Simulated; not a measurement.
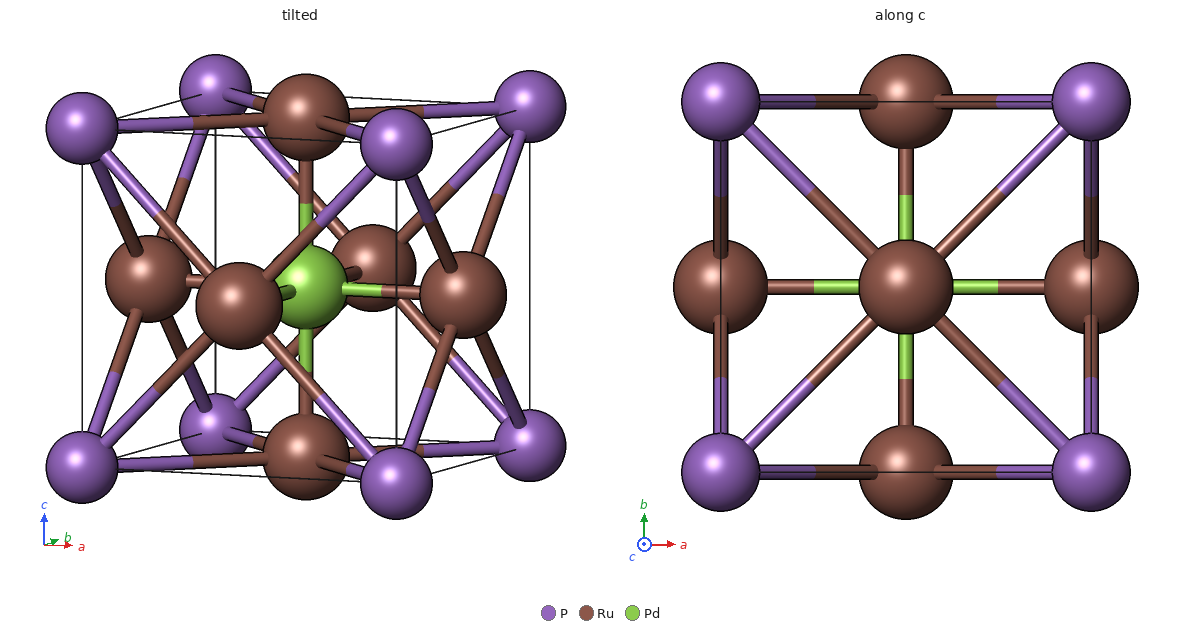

Drawn in the ball-and-stick manner and seen slightly off an axis and along the c axis. The frame is the conventional unit cell; atoms at its boundary are shown with their periodic copies. Cell: a = 4.66 Å, b = 4.66 Å, c = 4.66 Å, α = 90.00°, β = 90.00°, γ = 90.00°.

Starting structure: a structure type filled with these elements by a generator (whether the compound takes this form wasn't checked). Earlier steps of the study may have refined or changed the cell and positions. The program was used for an electronic-structure calculation on it.

**Summary of the structure:**

The compound is PPdRu3. It belongs to space group Pm-3m (No. 221) and has a primitive cubic lattice. In terms of structure types, this is cubic antiperovskite. One cell contains 1 P, 1 Pd, 3 Ru, 5 atoms in all. About every P there are twelve Ru in a cuboctahedral arrangement at about 3.3 Å. Around each Ru lie four P and two Pd in a distorted octahedral arrangement (about 3.3 Å to P, 2.3 Å to Pd). The neighbours of Pd are six Ru in an octahedral arrangement at about 2.3 Å. The bonds build a three-dimensional framework.

Method used: unnamed code, DFT PBE, scalar-relativistic, plane waves, PAW. It ran with a cutoff energy of 420 eV, 8×8×8 k-mesh, Gaussian smearing of 0.1 eV, no spin polarisation.

**Predict the gap.**

A metal: bands cross the Fermi level.

**What charge does Bader's analysis assign to each element?**

P -0.19 e; Pd -0.50 e; Ru +0.23 e.

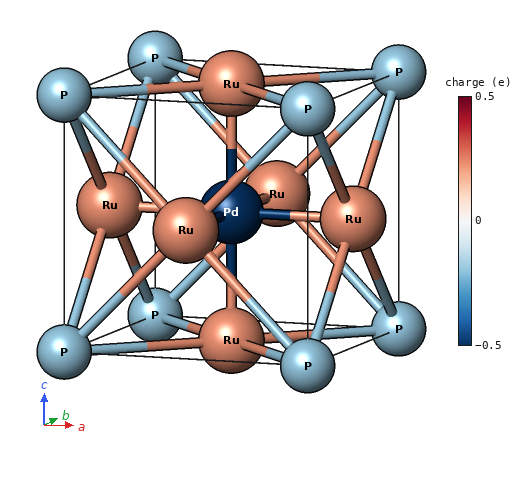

The atoms coloured by those charges. The run's cell of 5 atoms is drawn.

**Does the calculation find this structure at rest?**

Yes. All forces vanish to within 0.01 eV/Å. The pressure is 0.0 GPa, close to zero.

Timing: the PBE single point behind this (5 atoms in its input) took 2.2 min (wall time) on one thread of Arm Neoverse N1, with a peak memory of 0.56 GiB. The command was `dft run input.yaml --threads 1 --pin off --max-ram 2048MiB --backend cpu --events-out ev --progress --plain --runs-dir out`. The host was shared, so the time is rough. The program was a development build.
